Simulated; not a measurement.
# Single-point calculation of CH₅AlBN

- system: CH₅AlBN, SMILES [BH2][AlH][CH]=N
- method: RKS r2SCAN-D4/def2-TZVPP

The geometry is a minimum found at another level. The geometry comes from this level: PBE0-D4/def2-TZVP.

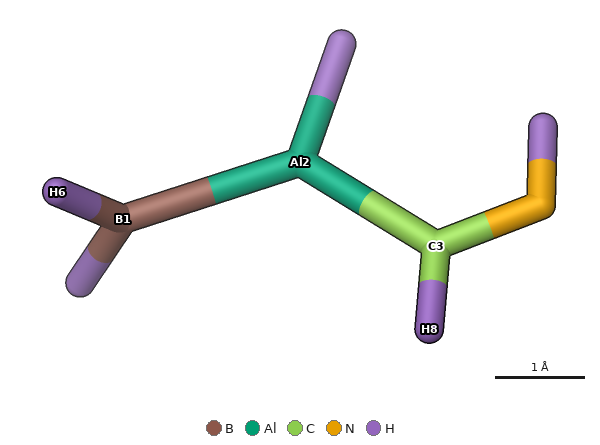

**Figure 1.** The structure (stick view, seen at a tilt; atoms are numbered from 1 in the order of the input). Sticks mark near contacts.

Input file:
```yaml
crystal:
  periodic: [false, false, false]
  atoms:
    - {symbol: B, position_ang: [-0.949004, 1.939105, 0.537096]}
    - {symbol: Al, position_ang: [0.413250, 0.376558, 0.097806]}
    - {symbol: C, position_ang: [-0.095977, -1.479204, -0.412811]}
    - {symbol: N, position_ang: [0.779221, -2.377521, -0.649508]}
    - {symbol: H, position_ang: [-1.373836, 2.686016, -0.300460]}
    - {symbol: H, position_ang: [-1.367419, 2.143539, 1.643029]}
    - {symbol: H, position_ang: [1.999810, 0.543137, 0.141207]}
    - {symbol: H, position_ang: [-1.133817, -1.825720, -0.514759]}
    - {symbol: H, position_ang: [1.727782, -2.005920, -0.541590]}
basis:
  gaussian: {orbitals: def2-TZVPP}
hamiltonian: {xc: r2scan, dispersion: d4}
```

Launch command:
```bash
dft run in.yaml --threads 2 --pin off --events-out ev --progress --plain --max-ram 4352MiB
```

Log:
```
Functional definition: r2SCAN
  name "r2SCAN"
  cite "Furness, Kaplan, Ning, Perdew & Sun, J. Phys. Chem. Lett. 11, 8208 (2020) doi:10.1021/acs.jpclett.0c02405"
  cite "Furness, Kaplan, Ning, Perdew & Sun, J. Phys. Chem. Lett. 11, 9248 (2020) doi:10.1021/acs.jpclett.0c03077"
  parent r2scan
  parameter k0 = 0.174
  parameter k1 = 0.065
  parameter a1 = 4.9479
  exchange = r2scan_x(k0 = k0, k1 = k1, a1 = a1)
  correlation = r2scan_c
1068 factors; their error is unknown
mean field evaluation 1: about -9869.8730 eV, gradient 5.7e1 eV
mean field evaluation 2: about -9800.3625 eV, gradient 1.4e2 eV
mean field evaluation 4: about -9877.2061 eV, gradient 1.3e1 eV
mean field evaluation 8: about -9877.6497 eV, gradient 2.8e-1 eV
mean field evaluation 16: about -9877.6359 eV, gradient 5.5e-4 eV
mean field -9877.63593682 eV, -362.9964253760 hartree, gradient 2.5e-5 eV, S^2 0.000000; 0 other end points of the search recorded, 0 dependent functions left out
reference -9877.63595154 eV, -362.9964259169 hartree; 18, 18 occupied and 187, 187 virtual orbitals, 1068 factors
Total energy: -9877.67005971 eV, -362.9976793692 hartree
```

Results in brief:

```json
{"quantity": "outcome", "value": "converged"}
{"quantity": "total energy", "value": "−9877.6701 eV"}
{"quantity": "mean-field energy", "value": "−9877.6360 eV"}
{"quantity": "dispersion energy", "value": "−0.0341 eV"}
{"quantity": "SCF solution under orbital rotations", "value": "stable"}
{"quantity": "hardware", "value": "2 threads of AMD EPYC, 15 GiB of memory available, shared host"}
{"quantity": "wall time", "value": "1.6 s (CPU time 2.8 s)"}
{"quantity": "peak memory", "value": "0.24 GiB"}
```
